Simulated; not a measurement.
## Run report: MgSnH₃, single-point calculation

System: MgSnH₃, multiplicity 2.
Method: UKS r2SCAN-D4/def2-TZVPP.

The geometry comes from this level: PBE0-D4/def2-TZVP.

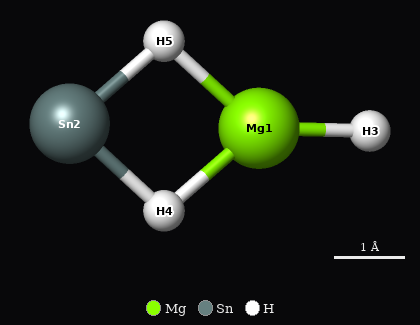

Figure 1. The structure (ball-and-stick view, seen at a tilt; atoms are numbered from 1 in the order of the input). Sticks mark near contacts. Bond lengths as drawn: H–Mg 1.70 to 1.90 Å and H–Sn 1.90 Å.

### The input
```yaml
crystal:
  periodic: [false, false, false]
  atoms:
    - {symbol: Mg, position_ang: [0.472225, -0.672753, -0.016766]}
    - {symbol: Sn, position_ang: [-1.192800, 1.699462, 0.042060]}
    - {symbol: H, position_ang: [1.446860, -2.061254, -0.051385]}
    - {symbol: H, position_ang: [-1.332697, -0.154753, -0.329358]}
    - {symbol: H, position_ang: [0.606411, 1.189299, 0.355448]}
basis:
  gaussian: {orbitals: def2-TZVPP}
magnetization: {spin_polarized: true, initial_magnetization: 1}
hamiltonian: {xc: r2scan, dispersion: d4}
```

Run on 2 threads of Arm Neoverse V1, 95 GiB of memory available, shared host.

Launch command:
```bash
dft run in.yaml --threads 2 --pin off --events-out ev --progress --plain --max-ram 4352MiB
```

### The program's output
```
Functional definition: r2SCAN
  name "r2SCAN"
  cite "Furness, Kaplan, Ning, Perdew & Sun, J. Phys. Chem. Lett. 11, 8208 (2020) doi:10.1021/acs.jpclett.0c02405"
  cite "Furness, Kaplan, Ning, Perdew & Sun, J. Phys. Chem. Lett. 11, 9248 (2020) doi:10.1021/acs.jpclett.0c03077"
  parent r2scan
  parameter k0 = 0.174
  parameter k1 = 0.065
  parameter a1 = 4.9479
  exchange = r2scan_x(k0 = k0, k1 = k1, a1 = a1)
  correlation = r2scan_c
853 factors; their error is unknown
mean field evaluation 1: about -11324.3728 eV, gradient 1.2e1 eV
mean field evaluation 2: about -11324.9160 eV, gradient 9.6e0 eV
mean field evaluation 4: about -11325.5354 eV, gradient 7.9e-1 eV
mean field evaluation 8: about -11325.5302 eV, gradient 1.2e-1 eV
mean field evaluation 16: about -11325.5303 eV, gradient 8.4e-5 eV
mean field -11325.53029124 eV, -416.2055614829 hartree, gradient 8.4e-5 eV, S^2 0.756314; 0 other end points of the search recorded, 0 dependent functions left out
reference -11325.53031284 eV, -416.2055622766 hartree; 19, 18 occupied and 105, 106 virtual orbitals, 853 factors
Total energy: -11325.55066975 eV, -416.2063103793 hartree
```

### Results in brief

```json
{"quantity": "outcome", "value": "converged"}
{"quantity": "total energy", "value": "−11325.5507 eV"}
{"quantity": "mean-field energy", "value": "−11325.5303 eV"}
{"quantity": "dispersion energy", "value": "−0.0204 eV"}
{"quantity": "⟨S²⟩", "value": "0.756"}
{"quantity": "SCF solution under orbital rotations", "value": "stable"}
{"quantity": "wall time", "value": "5.5 s (CPU time 10 s)"}
{"quantity": "peak memory", "value": "0.21 GiB"}
```
